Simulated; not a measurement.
# NaS+ (triplet): correlated methods under varied settings at distance S1–Na2 = 3.428 Å

Aim: run NaS+ (triplet) at one geometry under a spread of methods and options, and see what each costs and gives.

Program: an electronic-structure code, Gaussian basis. Level of theory: the settings change from run to run. These are calculated values, not measurements.

61 further runs of the same task are left out: 46 for a known fault of the program, 12 that didn't finish, 3 set aside as unsound or not needed.

## (1) The system

The geometry derives from a PBE0/def2-TZVP stationary point (not a proven minimum). One bond is set to the value named and the two fragments are kept rigid.

2 atoms, charge 1, spin multiplicity 3.

Atoms are counted from 1 here; the program's logs count them from 0.

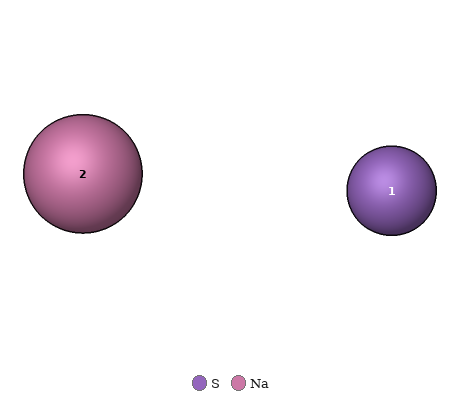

The structure; sulfur purple, sodium pink; atoms are numbered from 1 in the order of the file.

Coordinates:

```xyz
2
charge 1, multiplicity 3
S     0.0000    0.0000    0.0000
Na    0.0000    0.0000    3.4280
```

## (2) MRCISD+Q(2,5)/cc-pVDZ

Contents of in.yaml:

```yaml
crystal:
  periodic: [false, false, false]
  atoms:
    - {symbol: S, position_ang: [0.000000, 0.000000, 0.000000]}
    - {symbol: Na, position_ang: [0.000000, 0.000000, 3.428000]}
basis:
  gaussian: {orbitals: cc-pVDZ}
total_charge: 1
magnetization: {spin_polarized: false, initial_magnetization: 2}
correlation: {method: fic_mrcisd_q, electrons: valence, active_space: {window: {electrons: 2, orbitals: 5}}}
scf: {lower_state_search: light}
```

Started as:

```console
dft run in.yaml --threads 1 --pin off --events-out ev --progress --plain --max-ram 2393MiB
```

Output, cut to the lines that bear on the results:

```text
Functional definition: HF
  name "HF"
  cite "Fock, Z. Phys. 61, 126 (1930) doi:10.1007/BF01340294"
  parent pbe
[...]
359 factors; integrals over basis functions are off by at most 5.0e-4 eV
[...]
mean field -15216.02578525 eV, -559.1786338152 hartree, gradient 2.6e-6 eV, S^2 2.000000; 7 other end points of the search recorded, 0 dependent functions left out
reference -15216.02578525 eV, -559.1786338152 hartree; 14, 12 occupied and 22, 24 virtual orbitals, 359 factors
state -15216.16004084 eV, -559.1835676173 hartree
contracted CI cycle   1: correlation 0.00000000 eV, 0.0000000000 hartree, residual 1.22e1 eV
contracted CI cycle   2: correlation -2.70625487 eV, -0.0994530323 hartree, residual 1.63e0 eV
contracted CI cycle   3: correlation -2.75685342 eV, -0.1013124945 hartree, residual 3.28e-1 eV
contracted CI cycle   4: correlation -2.75870528 eV, -0.1013805491 hartree, residual 8.05e-2 eV
contracted CI cycle   5: correlation -2.75882690 eV, -0.1013850186 hartree, residual 2.12e-2 eV
contracted CI cycle   6: correlation -2.75883887 eV, -0.1013854586 hartree, residual 7.30e-3 eV
contracted CI cycle   7: correlation -2.75883992 eV, -0.1013854971 hartree, residual 2.23e-3 eV
contracted CI cycle   8: correlation -2.75884003 eV, -0.1013855010 hartree, residual 6.26e-4 eV
state -15216.16004084 eV, -559.1835676173 hartree; corrected -15219.07137444 eV, -559.2905571534 hartree
WARN: 1 active orbitals are nearly empty or full. The corrections depend on them more than the energy does, and are more stable in an active space without them
Total energy: -15219.07137444 eV, -559.2905571534 hartree
```

Run time: 1.9 s. Hardware: 1 thread of Arm Neoverse V1, shared host.

From the report: 6 determinants; active occupations 1.00, 1.00, 0.00, 0.00, 0.00. The report marks this result as in doubt.

## (3) CCSD(T) on ROHF/6-31G*

Contents of in.yaml:

```yaml
crystal:
  periodic: [false, false, false]
  atoms:
    - {symbol: S, position_ang: [0.000000, 0.000000, 0.000000]}
    - {symbol: Na, position_ang: [0.000000, 0.000000, 3.428000]}
basis:
  gaussian: {orbitals: "6-31G*"}
total_charge: 1
magnetization: {spin_polarized: false, initial_magnetization: 2}
correlation: {method: ccsd_t, electrons: outside_noble_gas}
scf: {lower_state_search: off}
output: {forces: true}
```

The command is unchanged.

Output, cut to the lines that bear on the results:

```text
Functional definition: HF
  name "HF"
  cite "Fock, Z. Phys. 61, 126 (1930) doi:10.1007/BF01340294"
  parent pbe
[...]
325 factors; integrals over basis functions are off by at most 4.3e-4 eV
[...]
mean field -15215.11102753 eV, -559.1450170889 hartree, gradient 2.9e-6 eV, S^2 2.000000; 0 other end points of the search recorded, 0 dependent functions left out
10 core orbitals not correlated: weight in the atoms' cores, before any rotation towards them, 1.000 or more for the frozen orbitals, at most 0.000 for the correlated occupied ones
reference -15215.11102753 eV, -559.1450170889 hartree; 4, 2 occupied and 24, 26 virtual orbitals, 325 factors
second order -2.18813719 eV of doubles, -0.07720137 eV of singles
cycle   1  -2.63351282 eV  change   -3.7e-1 eV  update   3.8e-2
[...]
cycle  14  -2.73869975 eV  change    1.1e-7 eV  update   7.1e-8
perturbative correction -0.04335943 eV, -0.0015934297 hartree
[...]
Total energy: -15217.89308671 eV, -559.2472558781 hartree
Atom 0 at     0.000000     0.000000     0.000000 Å, force    -0.000000    -0.000000     0.318212 eV/Å
Atom 1 at     0.000000     0.000000     3.428000 Å, force    -0.000000     0.000000    -0.318212 eV/Å
Dipole moment:    -0.000000    -0.000000     1.760149 e Å
Checks for a lower state left out: starts, cluster_reference, orbital_swaps, neighbouring_geometries, increment
```

Run time: 0.93 s. Hardware: 1 thread of Arm Neoverse V1, shared host.

From the report: correlation -2.7821 eV; T1 0.017; largest double amplitude 0.04.

## (4) CASCI(2,3)/cc-pVDZ

Contents of in.yaml:

```yaml
crystal:
  periodic: [false, false, false]
  atoms:
    - {symbol: S, position_ang: [0.000000, 0.000000, 0.000000]}
    - {symbol: Na, position_ang: [0.000000, 0.000000, 3.428000]}
basis:
  gaussian: {orbitals: cc-pVDZ}
total_charge: 1
magnetization: {spin_polarized: false, initial_magnetization: 2}
correlation: {active_space: {window: {electrons: 2, orbitals: 3}, fixed_orbitals: true}}
output: {forces: true}
```

The command is unchanged.

Output, cut to the lines that bear on the results:

```text
Functional definition: HF
  name "HF"
  cite "Fock, Z. Phys. 61, 126 (1930) doi:10.1007/BF01340294"
  parent pbe
[...]
359 factors; integrals over basis functions are off by at most 5.0e-4 eV
[...]
mean field -15216.02578525 eV, -559.1786338152 hartree, gradient 2.6e-6 eV, S^2 2.000000; 7 other end points of the search recorded, 0 dependent functions left out
reference -15216.02578525 eV, -559.1786338152 hartree; 14, 12 occupied and 22, 24 virtual orbitals, 359 factors
state -15216.02578525 eV, -559.1786338152 hartree
[...]
Total energy: -15216.02578525 eV, -559.1786338152 hartree
Atom 0 at     0.000000     0.000000     0.000000 Å, force    -0.000000    -0.000000     0.239909 eV/Å
Atom 1 at     0.000000     0.000000     3.428000 Å, force     0.000000     0.000000    -0.239909 eV/Å
Dipole moment:     0.000000     0.000000     1.779866 e Å
```

Run time: 0.57 s. Hardware: 1 thread of Arm Neoverse V1, shared host.

From the report: 2 determinants; active occupations 1.00, 1.00, 0.00. With so small a space the active step adds no correlation: the energy is the mean field's.

## (5) MP2 on UHF/cc-pVDZ

Contents of in.yaml:

```yaml
crystal:
  periodic: [false, false, false]
  atoms:
    - {symbol: S, position_ang: [0.000000, 0.000000, 0.000000]}
    - {symbol: Na, position_ang: [0.000000, 0.000000, 3.428000]}
basis:
  gaussian: {orbitals: cc-pVDZ}
total_charge: 1
magnetization: {spin_polarized: true, initial_magnetization: 2}
correlation: {method: mp2, electrons: valence}
```

The command is unchanged.

Output:

```text
Functional definition: HF
  name "HF"
  cite "Fock, Z. Phys. 61, 126 (1930) doi:10.1007/BF01340294"
  parent pbe
  exchange = exact_x
  correlation = 0
359 factors; integrals over basis functions are off by at most 5.0e-4 eV
mean field evaluation 1: about -15215.5276 eV, gradient 9.3e0 eV
mean field evaluation 2: about -15215.5478 eV, gradient 9.1e0 eV
mean field evaluation 4: about -15216.1422 eV, gradient 5.8e-1 eV
mean field evaluation 8: about -15216.1478 eV, gradient 1.9e-3 eV
mean field evaluation 16: about -15215.7557 eV, gradient 3.8e-2 eV
mean field evaluation 32: about -15216.1477 eV, gradient 7.1e-2 eV
mean field -15216.14782560 eV, -559.1831187154 hartree, gradient 1.6e-6 eV, S^2 2.009974; 7 other end points of the search recorded, 0 dependent functions left out
6 core orbitals not correlated: weight in the atoms' cores, before any rotation towards them, 1.000 or more for the frozen orbitals, at most 0.000 for the correlated occupied ones
reference -15216.14782560 eV, -559.1831187154 hartree; 8, 6 occupied and 22, 24 virtual orbitals, 359 factors
second order -2.33532386 eV of doubles, -0.00000000 eV of singles
Total energy: -15218.48314946 eV, -559.2689402842 hartree
```

Wall time 0.48 s (1 thread of Arm Neoverse V1, shared host).

From the report: ⟨S²⟩ of the determinant 2.010 (pure triplet: 2.00).

## (6) CISDTQ/STO-3G

Contents of in.yaml:

```yaml
crystal:
  periodic: [false, false, false]
  atoms:
    - {symbol: S, position_ang: [0.000000, 0.000000, 0.000000]}
    - {symbol: Na, position_ang: [0.000000, 0.000000, 3.428000]}
basis:
  gaussian: {orbitals: STO-3G}
total_charge: 1
magnetization: {spin_polarized: false, initial_magnetization: 2}
correlation: {active_space: {ras: {orbitals: [6, 2, 4], electrons: 14, max_holes: 4, max_particles: 4}, fixed_orbitals: true}}
accuracy: high
scf: {lower_state_search: light}
output: {forces: true}
```

Same command.

Output, cut to the lines that bear on the results:

```text
Functional definition: HF
  name "HF"
  cite "Fock, Z. Phys. 61, 126 (1930) doi:10.1007/BF01340294"
  parent pbe
[...]
274 factors; integrals over basis functions are off by at most 5.9e-8 eV
[...]
mean field -15045.85955256 eV, -552.9251401066 hartree, gradient 7.5e-9 eV, S^2 2.000000; 7 other end points of the search recorded, 0 dependent functions left out
reference -15045.85955256 eV, -552.9251401066 hartree; 14, 12 occupied and 4, 6 virtual orbitals, 274 factors
state -15046.97207875 eV, -552.9660246900 hartree
[...]
Total energy: -15046.97207875 eV, -552.9660246900 hartree
Atom 0 at     0.000000     0.000000     0.000000 Å, force    -0.000000     0.000000     0.590527 eV/Å
Atom 1 at     0.000000     0.000000     3.428000 Å, force    -0.000000    -0.000000    -0.590527 eV/Å
Dipole moment:    -0.000000     0.000000     1.979394 e Å
```

Run time: 1.8 s. Hardware: 1 thread of Arm Neoverse V1, shared host.

From the report: 42,500 determinants.

## (7) HF/6-31G

Contents of in.yaml:

```yaml
crystal:
  periodic: [false, false, false]
  atoms:
    - {symbol: S, position_ang: [0.000000, 0.000000, 0.000000]}
    - {symbol: Na, position_ang: [0.000000, 0.000000, 3.428000]}
basis:
  gaussian: {orbitals: 6-31G}
total_charge: 1
magnetization: {spin_polarized: false, initial_magnetization: 2}
hamiltonian: {xc: hf}
output: {orbitals: {seedname: orbitals}}
```

Launched as before.

Output:

```text
Functional definition: HF
  name "HF"
  cite "Fock, Z. Phys. 61, 126 (1930) doi:10.1007/BF01340294"
  parent pbe
  exchange = exact_x
  correlation = 0
272 factors; integrals over basis functions are off by at most 1.8e-4 eV
mean field evaluation 1: about -15214.6260 eV, gradient 9.6e0 eV
mean field evaluation 2: about -15214.6486 eV, gradient 9.4e0 eV
mean field evaluation 4: about -15215.0310 eV, gradient 5.1e-1 eV
mean field evaluation 8: about -15215.0359 eV, gradient 1.1e-1 eV
mean field evaluation 16: about -15202.8967 eV, gradient 8.4e0 eV
mean field evaluation 32: about -15214.8769 eV, gradient 4.3e-1 eV
mean field evaluation 64: about -15214.6824 eV, gradient 4.8e-1 eV
mean field -15215.03613804 eV, -559.1422649512 hartree, gradient 1.2e-5 eV, S^2 2.000000; 4 other end points of the search recorded, 0 dependent functions left out
reference -15215.03613804 eV, -559.1422649512 hartree; 14, 12 occupied and 12, 14 virtual orbitals, 272 factors
Total energy: -15215.03613804 eV, -559.1422649512 hartree
```

Run time: 0.24 s. Hardware: 1 thread of Arm Neoverse V1, shared host.

## (8) NEVPT4(SD)(2,6)/cc-pVDZ

Contents of in.yaml:

```yaml
crystal:
  periodic: [false, false, false]
  atoms:
    - {symbol: S, position_ang: [0.000000, 0.000000, 0.000000]}
    - {symbol: Na, position_ang: [0.000000, 0.000000, 3.428000]}
basis:
  gaussian: {orbitals: cc-pVDZ}
total_charge: 1
magnetization: {spin_polarized: false, initial_magnetization: 2}
correlation: {method: fic_nevpt4_sd, electrons: outside_noble_gas, active_space: {window: {electrons: 2, orbitals: 6}}}
accuracy: high
```

Same command.

Output:

```text
Functional definition: HF
  name "HF"
  cite "Fock, Z. Phys. 61, 126 (1930) doi:10.1007/BF01340294"
  parent pbe
  exchange = exact_x
  correlation = 0
678 factors; integrals over basis functions are off by at most 3.0e-9 eV
mean field evaluation 1: about -15215.6045 eV, gradient 1.0e1 eV
mean field evaluation 2: about -15215.6153 eV, gradient 1.0e1 eV
mean field evaluation 4: about -15216.0234 eV, gradient 5.5e-1 eV
mean field evaluation 8: about -15216.0258 eV, gradient 2.7e-4 eV
mean field evaluation 16: about -15215.6494 eV, gradient 7.5e-5 eV
mean field evaluation 32: about -15216.0258 eV, gradient 4.2e-2 eV
mean field evaluation 64: about -15215.6494 eV, gradient 5.2e-8 eV
mean field -15216.02580062 eV, -559.1786343802 hartree, gradient 2.8e-8 eV, S^2 2.000000; 7 other end points of the search recorded, 0 dependent functions left out
reference -15216.02580062 eV, -559.1786343802 hartree; 14, 12 occupied and 22, 24 virtual orbitals, 678 factors
state -15216.19365845 eV, -559.1848030414 hartree
state -15216.19365845 eV, -559.1848030414 hartree; corrected -15219.00424983 eV, -559.2880903698 hartree
Total energy: -15219.00424983 eV, -559.2880903698 hartree
```

Run time: 5 s. Hardware: 1 thread of Arm Neoverse V1, shared host.

From the report: 10 determinants; active occupations 1.00, 1.00, 0.00, 0.00, 0.00, 0.00.

## (9) CCSD(T) on UHF/pcseg-2

Contents of in.yaml:

```yaml
crystal:
  periodic: [false, false, false]
  atoms:
    - {symbol: S, position_ang: [0.000000, 0.000000, 0.000000]}
    - {symbol: Na, position_ang: [0.000000, 0.000000, 3.428000]}
basis:
  gaussian: {orbitals: pcseg-2}
total_charge: 1
magnetization: {spin_polarized: true, initial_magnetization: 2}
correlation: {method: ccsd_t, electrons: valence}
output: {forces: true}
```

The command is unchanged.

Output, cut to the lines that bear on the results:

```text
Functional definition: HF
  name "HF"
  cite "Fock, Z. Phys. 61, 126 (1930) doi:10.1007/BF01340294"
  parent pbe
[...]
381 factors; integrals over basis functions are off by at most 1.1e-3 eV
[...]
mean field -15216.07766895 eV, -559.1805405061 hartree, gradient 1.0e-5 eV, S^2 2.011763; 7 other end points of the search recorded, 0 dependent functions left out
determinant -15216.07766895 eV, -559.1805405061 hartree, with singles and doubles -15220.05663728 eV, -559.3267648952 hartree
determinant -15215.71480792 eV, -559.1672056092 hartree, with singles and doubles -15219.70940882 eV, -559.3140044847 hartree
determinant -15216.07766895 eV, -559.1805405061 hartree, with singles and doubles -15220.05834722 eV, -559.3268277344 hartree
determinant -15215.71480792 eV, -559.1672056092 hartree, with singles and doubles -15219.71096884 eV, -559.3140618141 hartree
6 core orbitals not correlated: weight in the atoms' cores, before any rotation towards them, 1.000 or more for the frozen orbitals, at most 0.000 for the correlated occupied ones
reference -15216.07766895 eV, -559.1805405061 hartree; 8, 6 occupied and 39, 41 virtual orbitals, 381 factors
second order -3.35606892 eV of doubles, -0.00000000 eV of singles
cycle   1  -3.98067764 eV  change    6.3e-7 eV  update   2.1e-6
[...]
cycle   4  -3.98067807 eV  change   -3.9e-8 eV  update   1.5e-7
perturbative correction -0.11266569 eV, -0.0041403879 hartree
[...]
Total energy: -15220.17101272 eV, -559.3309681150 hartree
Atom 0 at     0.000000     0.000000     0.000000 Å, force    -0.000000     0.000000     0.314526 eV/Å
Atom 1 at     0.000000     0.000000     3.428000 Å, force    -0.000000     0.000000    -0.314526 eV/Å
Dipole moment:     0.000000    -0.000000     1.794211 e Å
```

Wall time 12 s (1 thread of Arm Neoverse V1, shared host).

From the report: ⟨S²⟩ of the determinant 2.012 (pure triplet: 2.00); correlation -4.0933 eV; T1 0.007; largest double amplitude 0.05.

## (10) CASSCF(2,10)/cc-pVDZ

Contents of in.yaml:

```yaml
crystal:
  periodic: [false, false, false]
  atoms:
    - {symbol: S, position_ang: [0.000000, 0.000000, 0.000000]}
    - {symbol: Na, position_ang: [0.000000, 0.000000, 3.428000]}
basis:
  gaussian: {orbitals: cc-pVDZ}
total_charge: 1
magnetization: {spin_polarized: false, initial_magnetization: 2}
correlation: {active_space: {window: {electrons: 2, orbitals: 10}, states: [{multiplicity: 3, weights: [1, 1]}], root: 1}}
scf: {lower_state_search: light}
```

The command is unchanged.

Output:

```text
Functional definition: HF
  name "HF"
  cite "Fock, Z. Phys. 61, 126 (1930) doi:10.1007/BF01340294"
  parent pbe
  exchange = exact_x
  correlation = 0
654 factors; integrals over basis functions are off by at most 9.6e-8 eV
mean field evaluation 1: about -15215.6045 eV, gradient 1.0e1 eV
mean field evaluation 2: about -15215.6153 eV, gradient 1.0e1 eV
mean field evaluation 4: about -15216.0234 eV, gradient 5.5e-1 eV
mean field evaluation 8: about -15216.0258 eV, gradient 2.8e-4 eV
mean field evaluation 16: about -15215.6494 eV, gradient 1.1e-6 eV
mean field evaluation 32: about -15215.9944 eV, gradient 5.5e-1 eV
mean field -15216.02580059 eV, -559.1786343790 hartree, gradient 1.3e-6 eV, S^2 2.000000; 7 other end points of the search recorded, 0 dependent functions left out
reference -15216.02580059 eV, -559.1786343790 hartree; 14, 12 occupied and 22, 24 virtual orbitals, 654 factors
state -15216.06829854 eV, -559.1801961497 hartree
state -15208.10416836 eV, -558.8875197639 hartree
Total energy: -15208.10416836 eV, -558.8875197639 hartree
```

Wall time 6.5 s (1 thread of Arm Neoverse V1, shared host).

From the report: 100 determinants; active occupations (of the averaged states) 1.00, 0.50, 0.50, 0.00, 0.00, 0.00, 0.00, 0.00, 0.00, 0.00.

## (11) The runs in one table

Where basis and cores are those of an earlier FCI/cc-pVDZ run (-15219.0241 eV), and the state is the same kind, the miss against it is given. † marks a result that the program doubts.

```tsv
level	correlated	functions	energy (eV)	from FCI (meV)	time
MRCISD+Q(2,5)/cc-pVDZ †	valence	36	-15219.0714		1.9 s
CCSD(T) on ROHF/6-31G*	outside noble gas	38	-15217.8931		0.93 s
CASCI(2,3)/cc-pVDZ		36	-15216.0258	2998.3	0.57 s
MP2 on UHF/cc-pVDZ	valence	36	-15218.4831		0.48 s
CISDTQ/STO-3G	valence	18	-15046.9721		1.8 s
HF/6-31G		26	-15215.0361		0.24 s
NEVPT4(SD)(2,6)/cc-pVDZ	outside noble gas	36	-15219.0042	19.9	5 s
CCSD(T) on UHF/pcseg-2	valence	53	-15220.1710		12 s
CASSCF(2,10)/cc-pVDZ (excited root 1 of an average)		36	-15208.1042		6.5 s
```

## (12) Results

| quantity | value |
| --- | --- |
| runs | 9 |
| quickest | HF/6-31G, 0.24 s |
| slowest | CCSD(T) on UHF/pcseg-2, 12 s |

What this shows: Total energies in different bases, with other cores or another treatment of relativity can't be set against each other. CCSD(T) on UHF/pcseg-2 took 48 times as long as HF/6-31G; the jobs differ in more than the method. Hartree-Fock, CASSCF and CASCI lack dynamic correlation by design.
